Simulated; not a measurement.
**Band gap of B2O3 (P3_121) from density functionals to GW**

What gap does each level of theory give for B2O3 (P3_121), and in what time?

Method: density functionals, hybrids and G0W0, plane waves, PAW.

## 1. The starting structure

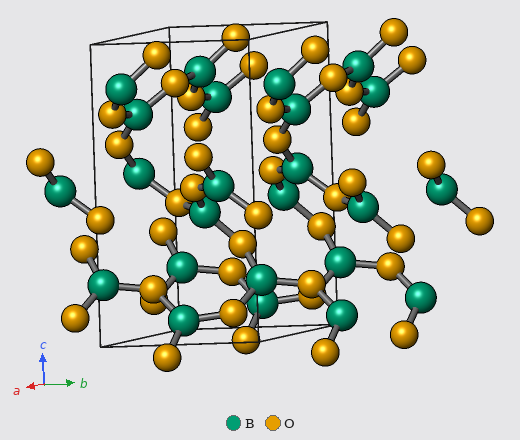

The starting structure, seen slightly off an axis (boron teal, oxygen orange). 2×2×1 cells are drawn. Some periodic images of atoms are drawn too.

The cell and positions come from the Crystallography Open Database and are kept as given unless a step says otherwise.

The logs state that the PAW files were generated under PBE.

## 2. LDA on the 6×6×4 mesh

Levels along a band path and on the mesh show where this functional puts the band edges.

This step: DFT, LDA, plane waves, PAW; PAW set soft_1.

input.yaml reads:

```yaml
crystal:
  lattice:
    - [4.3358, 0.0, 0.0]
    - [-2.1679, 3.7549129457, 0.0]
    - [0.0, 0.0, 8.3397]
  atoms:
    - { symbol: B, position: [0.3954, 0.2299, 0.2244] }
    - { symbol: B, position: [0.7701, 0.1655, 0.5577333333] }
    - { symbol: B, position: [0.8345, 0.6046, 0.8910666667] }
    - { symbol: B, position: [0.2299, 0.3954, 0.7756] }
    - { symbol: B, position: [0.1655, 0.7701, 0.4422666667] }
    - { symbol: B, position: [0.6046, 0.8345, 0.1089333333] }
    - { symbol: O, position: [0.6009, 0.1477, 0.1282] }
    - { symbol: O, position: [0.8523, 0.4532, 0.4615333333] }
    - { symbol: O, position: [0.5468, 0.3991, 0.7948666667] }
    - { symbol: O, position: [0.1477, 0.6009, 0.8718] }
    - { symbol: O, position: [0.4532, 0.8523, 0.5384666667] }
    - { symbol: O, position: [0.3991, 0.5468, 0.2051333333] }
    - { symbol: O, position: [0.1607, 0.0, 0.3333333333] }
    - { symbol: O, position: [0.0, 0.1607, 0.6666666667] }
    - { symbol: O, position: [0.8393, 0.8393, 0.0] }
kpoints:
  mp_grid: { grid: [6, 6, 4] }
  band_path:
    path:
      - [[0.0, 0.0, 0.0], [0.5, 0.0, 0.0], [0.33333333, 0.33333333, 0.0], [0.0, 0.0, 0.0], [0.0, 0.0, 0.5], [0.5, 0.0, 0.5], [0.33333333, 0.33333333, 0.5], [0.0, 0.0, 0.5]]
      - [[0.5, 0.0, 0.5], [0.5, 0.0, 0.0]]
      - [[0.33333333, 0.33333333, 0.5], [0.33333333, 0.33333333, 0.0]]
    npoints: 10
hamiltonian:
  xc: lda
  pseudopotentials: { kind: paw, paw: { folder: soft_1 }, xc_functional: pbe }
scf:
  occupations: { method: fermi_dirac, width: 0.02 }
  n_extra_bands: 9
output:
  eigenvalues: true
  write_density: true
  write_potential: true
  elf: true
  volumetric_format: npy
```

Launch:

```console
dft run input.yaml --threads 3 --pin off --max-ram 92160MiB --backend cuda --events-out ev --progress --plain --runs-dir out --devices 1 --max-vram 13GiB
```

Numbers of over 12 decimals in the logs are rounded to 6 here.

The program printed:

```text
scf.n_extra_bands = 9 over 36 filled bands (N_el = 72.0): the run solves 45 bands
GPUs: using 1 of 1 available (devices: 1).
Engine: dft, x86_64-unknown-linux-gnu
Pseudopotentials: kind: paw
Pseudopotential: B, paw, valence charge 3, recommended cutoff 420 eV (normal), soft_1/B.paw
Pseudopotential: O, paw, valence charge 6, recommended cutoff 420 eV (normal), soft_1/O.paw
Functional definition: SPW92
  exchange = slater_x
  correlation = pw_c
device memory: the entry about to start is reckoned to put 2.3 GiB on a device that reports 50.2 GiB free (of which the cap on the GPU budget leaves the run 13.0 GiB)
GPU FFT provider: cuFFT
GPU libraries: cuBLAS 13.8.2, cuFFT 12.4.0, cuSOLVER 12.3.4
Crystal: 15 atoms, lattice volume = 135.775 Å³
Basis set: ecut = 420 eV, 2685 PW (Γ)
Bands: 45, of which v1, the nominal top of the filled ones, is band 36 counted from 1 (35 counted from 0)
Symmetry: 6 space group operations
Space group: P3121 (ITA 152), of the structure as read, at distance tolerance 5.1e-5 Å
k-points: 24 of 144 (time reversal used)
Non-local potential: B, projectors of the file, l = 0: 2, l = 1: 2, l = 2: 1
Non-local potential: O, projectors of the file, l = 0: 2, l = 1: 2, l = 2: 1
PAW form: soft (Blöchl's): semilocal exchange-correlation on the pseudo side does not see the compensation charge
PAW frozen core: B, regenerated for the run's functional, and the local potential with it (the file was generated under x = pbe(κ = 0.804, μ = 0.219515), c = pbe(β = 0.066725))
PAW frozen core: O, regenerated for the run's functional, and the local potential with it (the file was generated under x = pbe(κ = 0.804, μ = 0.219515), c = pbe(β = 0.066725))
PAW one-centre angular grid: B, 110 points (default); XC on 64 Gauss nodes
PAW one-centre angular grid: O, 110 points (default); XC on 64 Gauss nodes
Initial density: superposition of atomic densities (chi_scale 0.1, normalization cell, long waves kept (reshape's long-wave potential 0.01 eV rms))
Initial wavefunctions: pseudopotential atomic-orbital guess
GPU buffer pool allocated for 54000 grid points (all kernels)
GPU transforms: local potential and band sums: pruned to the plane-wave sphere, on 30×30×60
Functional: x = slater, c = lda
SCF iter   1: F=—  HF=-5915.667498 eV  |F-HF|=—  |Δ(HF+E_count)|=         —  Δρ=1.29e-1  dr2=1.81e1  ethr=3.10e-3  ⟨swp⟩=9.2  Hψ=5295  notcnv=0
preconditioner: auto → Resta (q_TF=auto, 2.455 Å⁻¹)  ε∞=3.5  [insulator: Δε(μ)=7.498 eV  Ē_g=17.106 eV  σ=0.020 eV  W_gap=1.00  n_scr=36 (ndim 8)  ℏωp=27.0 eV  f_vac=0.000  D(μ)=0.00/eV (n_scr^D=0)  ε∞_Penn≈3.5]
SCF iter   2: F=—  HF=-5910.603332 eV  |F-HF|=—  |Δ(HF+E_count)|=    5.06e0  Δρ=4.81e-2  dr2=1.87e0  ethr=3.10e-3  ⟨swp⟩=3.0  Hψ=2403  notcnv=0  defer=72
SCF iter   3: F=—  HF=-5910.040717 eV  |F-HF|=—  |Δ(HF+E_count)|=   5.63e-1  Δρ=2.03e-2  dr2=4.33e-1  ethr=2.60e-3  ⟨swp⟩=2.6  Hψ=1177  notcnv=0  defer=72
SCF iter   4: F=—  HF=-5909.899179 eV  |F-HF|=—  |Δ(HF+E_count)|=   1.42e-1  Δρ=3.23e-3  dr2=6.69e-3  ethr=6.01e-4  ⟨swp⟩=3.0  Hψ=2162  notcnv=0  defer=72
SCF iter   5: F=—  HF=-5909.900954 eV  |F-HF|=—  |Δ(HF+E_count)|=   1.77e-3  Δρ=9.56e-4  dr2=9.40e-4  ethr=9.29e-6  ⟨swp⟩=2.5  Hψ=2015  notcnv=0  defer=72
SCF iter   6: F=—  HF=-5909.900828 eV  |F-HF|=—  |Δ(HF+E_count)|=   1.25e-4  Δρ=3.64e-4  dr2=1.24e-4  ethr=1.31e-6  ⟨swp⟩=2.0  Hψ=1765  notcnv=0  defer=72
SCF iter   7: F=—  HF=-5909.900676 eV  |F-HF|=—  |Δ(HF+E_count)|=   1.53e-4  Δρ=6.37e-5  dr2=3.33e-6  ethr=1.72e-7  ⟨swp⟩=2.0  Hψ=1842  notcnv=0  defer=72
SCF iter   8: F=—  HF=-5909.900772 eV  |F-HF|=—  |Δ(HF+E_count)|=   9.64e-5  Δρ=1.09e-5  dr2=1.45e-7  ethr=4.63e-9  ⟨swp⟩=2.0  Hψ=1653  notcnv=0  defer=72
SCF iter   9: F=-5909.900772 eV  HF=-5909.900772 eV  |F-HF|=4.13e-9  |Δ(HF+E_count)|=   3.49e-8  Δρ=2.71e-6  dr2=7.08e-9  ethr=1.39e-10  ⟨swp⟩=12.5  Hψ=4092  notcnv=0
SCF 1 converged in 9 iterations: F = -5909.900772 eV  dr2 = 7.08e-9
[...]
device memory: the entry about to start is reckoned to put 2.6 GiB on a device that reports 49.6 GiB free (of which the cap on the GPU budget leaves the run 13.0 GiB)
NSCF: frozen V_eff on 93 k-points
SCF converged after 9 iterations
Free energy (F): -5909.900772 eV
Harris-Foulkes:  -5909.900772 eV  (|F-HF|=4.13e-9)
Internal energy: -5909.900772 eV  (E = F + TS)
E sigma→0 (E₀):  -5909.900772 eV
Fermi energy:    5.537651 eV
--- Per-component energies (eV) ---
  E_band       = -335.451105
  E_kinetic    = 1818.282186
  E_local      = -4042.353596  (includes V_loc(G=0)·N_el)
  E_nonlocal   = 548.763512
  E_hartree    = 1402.793021
  E_xc         = -819.795716
  E_vxc        = -1033.232971  (∫ρ·V_xc dr)
  E_paw        = -1810.374741  (= ΣΔE_a)
  E_vpaw       = -432.508757  (= ΣTr[D̂ρ^β])
  E_aug_tail   = 0.007437  (compensation charges beyond the density's cutoff)
  E_ewald      = -3008.370174
  E_core_change = 1.147299  (= ΣΔE_core)
  E_smearing   = -0.000000  (= −TS)
  E_closure    = -0.000000  (closes the sum)
  Σ components = -5909.900772   (vs F -5909.900772, Δ=0.00e0)
--- Band table (eV; the first three rows and the last of 24) ---
  k-point 0: bands = [... 32 lower, 1.9017, 1.9017, 1.9920, 2.0630, 8.7965, 9.0088, 9.0088, 9.6840, ... 5 higher]
  k-point 1: bands = [... 32 lower, 1.7827, 1.9550, 2.0591, 2.0631, 8.7441, 8.7478, 9.3241, 9.9460, ... 5 higher]
  k-point 2: bands = [... 32 lower, 1.8039, 1.8039, 2.1178, 2.1178, 8.6749, 8.6749, 9.4694, 10.6361, ... 5 higher]
  k-point 23: bands = [... 32 lower, 1.9578, 1.9871, 2.2742, 2.2742, 9.3718, 10.3267, 10.3267, 11.4324, ... 5 higher]
```

Run time: 12 s. Hardware: 1 × NVIDIA H100 80GB HBM3 (shared by 6 runs) with 3 threads of AMD EPYC 7R13 (Zen 3), shared host; peak memory 0.93 GiB.

This step gave:

```
filled bands         : 36
gap                  : 6.322 eV
valence top at       : k = (0.233, 0.233, 0.500)
conduction bottom at : k = (0.000, 0.000, 0.450)
least direct gap     : 6.554 eV
```

Over mesh and path the gap is 6.322 eV, from k = (0.233, 0.233, 0.500) to k = (0.000, 0.000, 0.450). The least direct gap found is 6.554 eV, at k = (0.000, 0.000, 0.450). On the 6×6×4 mesh alone the same run gives 6.330 eV, so that mesh misses an edge of LDA: 6.330 − 6.322 = +0.008 eV.

## 3. r2SCAN on the 6×6×4 mesh

r2SCAN is a meta-GGA: it depends on the kinetic-energy density as well as on the density and its gradient.

This step: DFT, r2SCAN, plane waves, PAW; PAW set soft_1.

input.yaml: that of step 2 with these lines changed.

```diff
@@ -25,11 +25,16 @@
     path:
-      - [[0.0, 0.0, 0.0], [0.5, 0.0, 0.0], [0.33333333, 0.33333333, 0.0], [0.0, 0.0, 0.0], [0.0, 0.0, 0.5], [0.5, 0.0, 0.5], [0.33333333, 0.33333333, 0.5], [0.0, 0.0, 0.5]]
-      - [[0.5, 0.0, 0.5], [0.5, 0.0, 0.0]]
-      - [[0.33333333, 0.33333333, 0.5], [0.33333333, 0.33333333, 0.0]]
-    npoints: 10
+      - [0.0, 0.0, 0.0]
+      - [0.5, 0.0, 0.0]
+      - [0.33333333, 0.33333333, 0.0]
+      - [0.0, 0.0, 0.5]
+      - [0.5, 0.0, 0.5]
+      - [0.33333333, 0.33333333, 0.5]
+      - [0.233333331, 0.233333331, 0.5]
+      - [0.0, 0.0, 0.45]
+    npoints: 1
 hamiltonian:
-  xc: lda
-  pseudopotentials: { kind: paw, paw: { folder: soft_1 }, xc_functional: pbe }
+  xc: r2scan
+  pseudopotentials: { kind: paw, paw: { folder: soft_1 } }
 scf:
-  occupations: { method: fermi_dirac, width: 0.02 }
+  occupations: { method: fixed }
   n_extra_bands: 9
@@ -37,5 +42 @@
   eigenvalues: true
-  write_density: true
-  write_potential: true
-  elf: true
-  volumetric_format: npy
```

The program printed:

```text
[...]
GPUs: using 1 of 1 available (devices: 1).
[...]
GPU FFT provider: cuFFT
GPU libraries: cuBLAS 13.8.2, cuFFT 12.4.0, cuSOLVER 12.3.4
Crystal: 15 atoms, lattice volume = 135.775 Å³
Basis set: ecut = 500 eV, 3421 PW (Γ), exchange–correlation on 128×128×256 points (64 copies of the dense FFT grid, shifted against one another)
Bands: 45, of which v1, the nominal top of the filled ones, is band 36 counted from 1 (35 counted from 0)
Symmetry: 6 space group operations
[...]
k-points: 24 of 144 (time reversal used)
[...]
GPU buffer pool allocated for 65536 grid points (all kernels)
[...]
SCF iter   1: F=—  HF=-6075.388265 eV  |F-HF|=—  |Δ(HF+E_count)|=         —  Δρ=1.35e-1  dr2=2.03e1  dr2_τ=3.30e0  ethr=3.10e-3  ⟨swp⟩=5.0  Hψ=4067  notcnv=0  defer=154
[...]
SCF iter   8: F=-6071.393198 eV  HF=-6071.393198 eV  |F-HF|=2.48e-9  |Δ(HF+E_count)|=   2.25e-6  Δρ=8.46e-6  dr2=7.60e-8  dr2_τ=5.63e-9  ethr=1.39e-10  ⟨swp⟩=13.0  Hψ=6220  notcnv=0
SCF 1 converged in 8 iterations: F = -6071.393198 eV  dr2 = 7.60e-8
[...]
NSCF: frozen V_eff on 8 k-points
SCF converged after 8 iterations
Free energy (F): -6071.393198 eV
[...]
Internal energy: -6071.393198 eV  (E = F + TS)
E sigma→0 (E₀):  -6071.393198 eV
Fermi energy:    2.200491 eV
[...]
--- Band table (eV; the first three rows and the last of 24) ---
  k-point 0: bands = [... 32 lower, 1.7390, 1.7390, 1.8633, 1.9462, 9.7100, 9.9638, 9.9638, 10.4713, ... 5 higher]
  k-point 1: bands = [... 32 lower, 1.6247, 1.8289, 1.9058, 1.9377, 9.6642, 9.6957, 10.2839, 10.7389, ... 5 higher]
  k-point 2: bands = [... 32 lower, 1.6821, 1.6821, 1.9747, 1.9747, 9.6096, 9.6096, 10.4314, 11.4501, ... 5 higher]
  k-point 23: bands = [... 32 lower, 1.8252, 1.8594, 2.1288, 2.1288, 10.3436, 11.3402, 11.3402, 12.4299, ... 5 higher]
```

The job ended after 10 s (1 × NVIDIA H100 80GB HBM3 (shared by 6 runs) with 3 threads; peak memory 1 GiB; 5.3 s of CPU time).

Numbers from this step:

```
gap                  : 7.402 eV
valence top at       : k = (0.233, 0.233, 0.500)
conduction bottom at : A
least direct gap     : 7.635 eV
```

Over mesh and listed points the gap is 7.402 eV, from k = (0.233, 0.233, 0.500) to k = (0.000, 0.000, 0.500). The least direct gap found is 7.635 eV, at k = (0.000, 0.000, 0.500). On the 6×6×4 mesh alone the same run gives 7.409 eV, so that mesh misses an edge of r2SCAN: 7.409 − 7.402 = +0.007 eV. r2SCAN against LDA: 7.402 − 6.322 = +1.080 eV. The runs also differ in plane-wave cutoff (420 eV and 500 eV), and the conduction bottom lies at another k point, so how much of this comes from the functional alone is not known.

## 4. HSE06 on the 6×6×2 mesh

HSE06 mixes in a quarter of exact exchange at short range.

This step: DFT, HSE06, plane waves, PAW; PAW set soft_1.

input.yaml: that of step 3 with these lines changed.

```diff
@@ -22,3 +22,3 @@
 kpoints:
-  mp_grid: { grid: [6, 6, 4] }
+  mp_grid: { grid: [6, 6, 2] }
   band_path:
@@ -35,3 +35,3 @@
 hamiltonian:
-  xc: r2scan
+  xc: hse06
   pseudopotentials: { kind: paw, paw: { folder: soft_1 } }
```

The program printed:

```text
[...]
GPUs: using 1 of 1 available (devices: 1).
[...]
davidson cushion auto → on  (no smearing: the cushion is to keep the highest requested band from converging to the state above it; pin scf.eigensolver.cushion to override)
[...]
GPU FFT provider: cuFFT
GPU libraries: cuBLAS 13.8.2, cuFFT 12.4.0, cuSOLVER 12.3.4
Crystal: 15 atoms, lattice volume = 135.775 Å³
Basis set: ecut = 420 eV, 2685 PW (Γ)
[...]
Fermi energy:    1.307340 eV
[...]
--- Band table (eV; the first three rows and the last of 14) ---
  k-point 0: bands = [... 32 lower, 0.8162, 0.8162, 0.9770, 1.1057, 9.9301, 10.2007, 10.2007, 10.7913, ... 5 higher]
  k-point 1: bands = [... 32 lower, 0.8169, 0.8169, 1.0759, 1.0759, 9.8323, 9.8323, 10.6837, 11.7852, ... 5 higher]
  k-point 2: bands = [... 32 lower, 0.6983, 0.7799, 1.0655, 1.1846, 10.0287, 10.4039, 10.5507, 11.2895, ... 5 higher]
  k-point 13: bands = [... 32 lower, 0.9095, 0.9632, 1.2246, 1.2246, 10.5911, 11.6223, 11.6223, 12.7752, ... 5 higher]
[key lines of the parts left out:]
Free energy (F): -6055.337333 eV
```

It took 50 s on 1 × NVIDIA H100 80GB HBM3 (shared by 6 runs) with 3 threads; peak memory 1.7 GiB; 84 s of CPU time.

This step gave:

```
gap                     : 8.517 eV
valence top at          : k = (0.233, 0.233, 0.500)
conduction bottom at    : A
least direct gap        : 8.756 eV
exact-exchange fraction : 0.25
```

Over mesh and listed points the gap is 8.517 eV, from k = (0.233, 0.233, 0.500) to k = (0.000, 0.000, 0.500). The least direct gap found is 8.756 eV, at k = (0.000, 0.000, 0.500). On the 6×6×2 mesh alone the same run gives 8.525 eV, so that mesh misses an edge of HSE06: 8.525 − 8.517 = +0.008 eV. HSE06 against LDA: 8.517 − 6.322 = +2.195 eV. The runs also differ in mesh (6×6×4 and 6×6×2), and the conduction bottom lies at another k point, so how much of this comes from the functional alone is not known.

## 5. PBE0 on the 6×6×2 mesh

PBE0 mixes in a quarter of exact exchange at all distances.

This step: DFT, PBE0, plane waves, PAW; PAW set soft_1.

input.yaml: that of step 4 with these lines changed.

```diff
@@ -35,3 +35,3 @@
 hamiltonian:
-  xc: hse06
+  xc: pbe0
   pseudopotentials: { kind: paw, paw: { folder: soft_1 } }
```

The program printed:

```text
[...]
GPUs: using 1 of 1 available (devices: 1).
[...]
GPU FFT provider: cuFFT
GPU libraries: cuBLAS 13.8.2, cuFFT 12.4.0, cuSOLVER 12.3.4
Crystal: 15 atoms, lattice volume = 135.775 Å³
Basis set: ecut = 420 eV, 2685 PW (Γ)
Bands: 45, of which v1, the nominal top of the filled ones, is band 36 counted from 1 (35 counted from 0)
Symmetry: 6 space group operations
[...]
k-points: 14 of 72 (time reversal used)
[...]
Fermi energy:    0.901108 eV
[...]
--- Band table (eV; the first three rows and the last of 14) ---
  k-point 0: bands = [... 32 lower, 0.4083, 0.4083, 0.5687, 0.6995, 10.3154, 10.5832, 10.5832, 11.1438, ... 5 higher]
  k-point 1: bands = [... 32 lower, 0.4085, 0.4085, 0.6679, 0.6679, 10.2141, 10.2141, 11.0707, 12.1454, ... 5 higher]
  k-point 2: bands = [... 32 lower, 0.2879, 0.3703, 0.6578, 0.7784, 10.4137, 10.7882, 10.9358, 11.6451, ... 5 higher]
  k-point 13: bands = [... 32 lower, 0.4993, 0.5540, 0.8174, 0.8174, 10.9755, 12.0144, 12.0144, 13.1655, ... 5 higher]
[key lines of the parts left out:]
Free energy (F): -6056.385525 eV
```

Elapsed: 48 s, on 1 × NVIDIA H100 80GB HBM3 (shared by 6 runs) with 3 threads; peak memory 1.6 GiB.

Numbers from this step:

| Property | Result |
| --- | --- |
| gap | 9.305 eV |
| valence top at | k = (0.233, 0.233, 0.500) |
| conduction bottom at | A |
| least direct gap | 9.546 eV |
| exact-exchange fraction | 0.25 |

Over mesh and listed points the gap is 9.305 eV, from k = (0.233, 0.233, 0.500) to k = (0.000, 0.000, 0.500). The least direct gap found is 9.546 eV, at k = (0.000, 0.000, 0.500). On the 6×6×2 mesh alone the same run gives 9.313 eV, so that mesh misses an edge of PBE0: 9.313 − 9.305 = +0.008 eV. PBE0 against HSE06: 9.305 − 8.517 = +0.788 eV, with the same mesh, files and cutoff, and both edges at the same k points.

## 6. G0W0@LDA, 6×6×2 mesh, 744 empty bands, screening to 180 eV, PAW set soft_1 files

G0W0 replaces the xc potential by a self-energy built once from the orbitals of the start. Levels are corrected in the window of bands that the input names, at points of the mesh.

This step: G0W0 on LDA, plane waves, PAW; PAW set soft_1.

input.yaml: that of step 5 with these lines changed.

```diff
@@ -23,20 +23,12 @@
   mp_grid: { grid: [6, 6, 2] }
-  band_path:
-    path:
-      - [0.0, 0.0, 0.0]
-      - [0.5, 0.0, 0.0]
-      - [0.33333333, 0.33333333, 0.0]
-      - [0.0, 0.0, 0.5]
-      - [0.5, 0.0, 0.5]
-      - [0.33333333, 0.33333333, 0.5]
-      - [0.233333331, 0.233333331, 0.5]
-      - [0.0, 0.0, 0.45]
-    npoints: 1
 hamiltonian:
-  xc: pbe0
-  pseudopotentials: { kind: paw, paw: { folder: soft_1 } }
+  xc: lda
+  pseudopotentials: { kind: paw, paw: { folder: soft_1 }, xc_functional: pbe }
 scf:
   occupations: { method: fixed }
-  n_extra_bands: 9
-output:
-  eigenvalues: true
+gw:
+  n_empty_bands: 744
+  ecut_chi: 180.0
+  qp_bands: [v4, c4]
+  qp_kpoints: band_edges
+  screening: { model: contour_deformation }
```

The program printed:

```text
GPUs: using 1 of 1 available (devices: 1).
[...]
GPU FFT provider: cuFFT
GPU libraries: cuBLAS 13.8.2, cuFFT 12.4.0, cuSOLVER 12.3.4
Crystal: 15 atoms, lattice volume = 135.775 Å³
Basis set: ecut = 420 eV, 2685 PW (Γ)
Bands: 51, of which v1, the nominal top of the filled ones, is band 36 counted from 1 (35 counted from 0)
Symmetry: 6 space group operations
[...]
k-points: 14 of 72 (time reversal used)
[...]
0    40      9.6839    -7.6514    -4.0113   -12.9217  0.8517    10.9529    10.9429  root
[...]
13    37      9.3718    -7.7294    -4.5472   -13.9666  0.8290    11.0848    11.0618  root
    13    38     10.3267    -8.0874    -4.8584   -14.7499  0.8193    12.1615    12.1308  root
    13    39     10.3267    -8.0874    -4.8584   -14.7499  0.8193    12.1615    12.1308  root
    13    40     11.4324    -9.0196    -4.8798   -15.7545  0.8113    13.3245    13.2875  root
[key lines of the parts left out:]
SCF converged after 9 iterations
Free energy (F): -5909.901060 eV
Fermi energy:    2.345244 eV
```

The job ended after 87 s (1 × NVIDIA H100 80GB HBM3 (shared by 6 runs) with 3 threads; peak memory 3 GiB; 2.4 min of CPU time).

This step gave:

```
bands summed                                    : 780
RPA ε∞ on this mesh (eigenvalues)               : 2.760, 2.820, 2.820
plane waves in the screening matrix             : 739
G0W0 gap over the corrected points              : 9.432 eV
k of the valence top                            : 0.1667, 0.3333, -0.5
k of the conduction bottom                      : 0, 0, -0.5
starting gap on the mesh                        : 6.330 eV
Z at the valence top                            : 0.7892
Z at the conduction bottom                      : 0.8329
least direct G0W0 gap over the corrected points : 9.694 eV
```

Over all 14 irreducible mesh points the G0W0 gap is 9.432 eV, from k = (0.167, 0.333, -0.500) to k = (0.000, 0.000, -0.500). The LDA gap of this run on the mesh is 6.330 eV. The two states that bound the G0W0 gap lie that far apart at the start, so the correction of the gap is 9.432 − 6.330 = +3.102 eV.

(Continued in part 2 of 2.)

[Paths, hosts, dates, memory and timing lines, banners, echoed tables and standing remarks are left out of the program output.]

[Logs are printed without paths, hosts, clocks, repeated set-up lines and the standing remarks that a program may print on its own settings, such as how far it seeks lower states.]

[Runs of the session that timed out or met a known fault of the program may be left out.]

[Cells called generated may have been cut or substituted from an entry of the Crystallography Open Database or the Materials Project.]

[Hosts, paths, dates, database ids (printed as entryN), source tags and the programs' standing remarks are cut or masked in the printed files.]

[Where an RPA ε∞ is given, it is that of the G0W0 mesh and is not shown converged in it. Names of k-points follow the symmetry that the program found, which can be lower than the space group named. Band edges on a path are those of the sampled points; other points can move an edge, and change direct to indirect where valleys lie close.]

[Hybrid gaps are those of their k-mesh and are not shown converged in it.]
